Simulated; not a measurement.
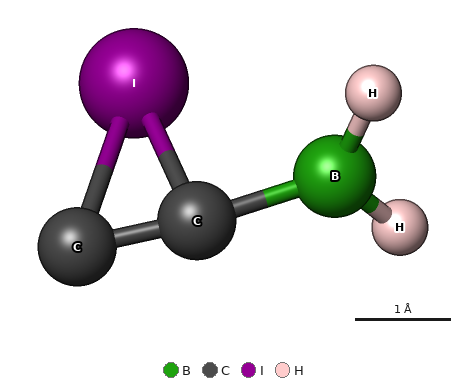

The structure (ball-and-stick view, seen at a tilt). Bond lengths as drawn: B–C 1.53 Å, B–H 1.19 Å, C–C 1.29 Å and C–I 2.17 to 2.36 Å.

Single-point calculation of C2H2BI

The run: single-point calculation of C2H2BI. Method and program: RKS wB97M-V/def2-TZVPP.

The geometry comes from this level: PBE0-D4/def2-TZVP.

The input:
```yaml
crystal:
  periodic: [false, false, false]
  atoms:
    - {symbol: B, position_ang: [0.644863, 0.605004, 0.109717]}
    - {symbol: C, position_ang: [0.022020, -0.790671, 0.245026]}
    - {symbol: C, position_ang: [-0.635789, -1.898389, 0.279115]}
    - {symbol: I, position_ang: [-1.772704, -0.113893, -0.762457]}
    - {symbol: H, position_ang: [1.299422, 0.851653, -0.855206]}
    - {symbol: H, position_ang: [0.473834, 1.398343, 0.982493]}
basis:
  gaussian: {orbitals: def2-TZVPP}
hamiltonian: {xc: {name: wB97M-V}}
```

Run as:
```bash
dft run in.yaml --threads 2 --pin off --events-out ev --progress --plain --max-ram 4352MiB
```

The program's output:
```
Functional definition: wB97M-V
  name "wB97M-V"
  cite "Mardirossian & Head-Gordon, J. Chem. Phys. 144, 214110 (2016) doi:10.1063/1.4952647"
  cite "Becke, J. Chem. Phys. 107, 8554 (1997) doi:10.1063/1.475007"
  cite "Vydrov & Van Voorhis, J. Chem. Phys. 133, 244103 (2010) doi:10.1063/1.3521275"
  # Of w^i u^j: cxij and so on, Table III.
  parameter omega = 0.3/bohr
  parameter cx = 0.15
  parameter cx01 = 1.007
  parameter cx10 = 0.259
  parameter css00 = 0.443
  parameter css04 = -1.437
  parameter css10 = -4.535
  parameter css20 = -3.390
  parameter css43 = 4.278
  parameter cos00 = 1.000
  parameter cos10 = 1.358
  parameter cos20 = 2.924
  parameter cos21 = -8.812
  parameter cos60 = -1.390
  parameter cos61 = 9.142
  parameter b = 6.0
  parameter c = 0.01
  gx(w, u) = 1 - cx + cx01*u + cx10*w
  gss(w, u) = css00 + css04*u^4 + css10*w + css20*w^2 + css43*w^4*u^3
  gos(w, u) = cos00 + cos10*w + (cos20 + cos21*u)*w^2 + (cos60 + cos61*u)*w^6
  exchange = spin_sum(e_x_unif_sr(omega)*gx(b97_w, b97_u_x)) + cx*exact_x_sr(omega) + exact_x_lr(omega)
  correlation = spin_sum(e_c_pw_mod_same_spin*gss(b97_w, b97_u_same))
      + integral(e_c_pw_mod_opposite_spin*gos(b97_w_opposite, b97_u_opposite)) + vv10(b, c)
1036 factors; their error is unknown
238 factors; integrals over basis functions are off by at most 4.3e-5 eV
mean field evaluation 1: about -10875.2979 eV, gradient 3.5e1 eV
mean field evaluation 2: about -10875.6220 eV, gradient 3.5e1 eV
mean field evaluation 4: about -10878.7025 eV, gradient 1.7e0 eV
mean field evaluation 8: about -10878.7144 eV, gradient 9.4e-2 eV
mean field evaluation 16: about -10878.8664 eV, gradient 3.6e-4 eV
mean field -10878.86637019 eV, -399.7909651441 hartree, gradient 5.2e-5 eV, S^2 0.000000; 0 other end points of the search recorded, 0 dependent functions left out
reference -10878.86641570 eV, -399.7909668166 hartree; 22, 22 occupied and 149, 149 virtual orbitals, 1036 factors
Total energy: -10878.86641570 eV, -399.7909668166 hartree
```

Results in brief:

```json
{"quantity": "outcome", "value": "converged"}
{"quantity": "total energy", "value": "−10878.8664 eV"}
{"quantity": "SCF solution under orbital rotations", "value": "stable"}
{"quantity": "hardware", "value": "2 threads of Arm Neoverse V2, 23 GiB of memory available, shared host"}
{"quantity": "wall time", "value": "9 s (CPU time 17 s)"}
{"quantity": "peak memory", "value": "0.45 GiB"}
```
